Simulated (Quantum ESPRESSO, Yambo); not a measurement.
A series of runs on LiF (Griceite).

```xyz
2
Lattice="0.0000 2.0140 2.0140 2.0140 0.0000 2.0140 2.0140 2.0140 0.0000" Properties=species:S:1:pos:R:3 pbc="T T T"
Li    0.0000    0.0000    0.0000
F     2.0140    2.0140    2.0140
```

The cell and positions come from the Crystallography Open Database and are kept as given unless a step says otherwise.

G0W0 on PBE (4×4×4 mesh, Godby-Needs plasmon pole) with the bands raised and the other setting held. Program: Yambo 5.3.0.

```tsv
run	1000 / bands	G0W0 gap (eV)
197 bands, screening to 210.9 eV	5.076	13.389
94 bands, screening to 210.9 eV	10.64	13.309
53 bands, screening to 210.9 eV	18.87	13.225
29 bands, screening to 210.9 eV	34.48	13.160
16 bands, screening to 210.9 eV	62.5	13.290
```

Fit the values against 1000 / bands by a straight line and predict the withheld run, 142 bands, screening to 210.9 eV (1000 / bands = 7.042). How good is the prediction?

Least squares: the means are x = 26.31 and y = 13.275 eV; Σ(x − x̄)(y − ȳ) = -2.998 and Σ(x − x̄)² = 2128, so the slope is -0.001408.

G0W0: 13.312 −0.00141 x eV, with an r.m.s. residual of 0.072 eV. It predicts 13.302 eV; the run gave 13.359 eV, a miss of +0.057 eV, 25 % of the range of the series. The form is too simple for this series: the cheapest rung is not yet where the law holds.

With all rows in place the slope between neighbours lies between -0.01525 and +0.004622, so the series is no line and its intercept is not to be trusted.

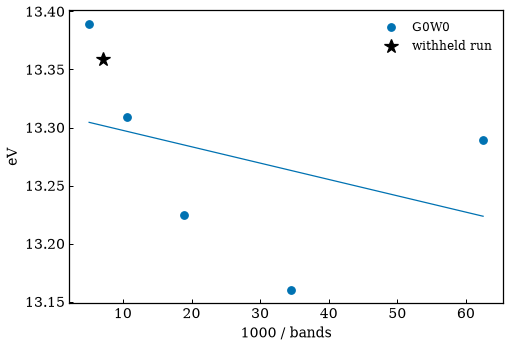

The fit and the withheld run.

Bands and cutoff are coupled, so one setting never gives the basis limit.

Limits: not at the basis limit; coarse k mesh.

Measured cost of this study's runs, whether or not they are used above (PBE, LiF, 2 atoms, cutoff 72 Ry), all on 8 MPI ranks of Arm Neoverse V1, shared host:

| program | run | k-mesh | bands | wall time |
| --- | --- | --- | --- | --- |
| Quantum ESPRESSO's pw.x | SCF | 8×8×8 | – | 2.1 s |
| Quantum ESPRESSO's pw.x | states at fixed density | 4×4×4 | 197 | 5.6 s |

Each time is that of one step. Some steps read the files of earlier runs, which need not all be listed here.

[Paths, hosts, dates, memory and timing lines, banners, echoed tables and standing remarks are left out of the program output.]

[Logs are printed without paths, hosts, clocks, repeated set-up lines and the standing remarks that a program may print on its own settings, such as how far it seeks lower states.]

[Runs of the session that timed out or met a known fault of the program may be left out.]

[Hosts, paths, dates, database ids (printed as entryN), source tags and the programs' standing remarks are cut or masked in the printed files.]

[This study's Quantum ESPRESSO runs used version 7.5.]
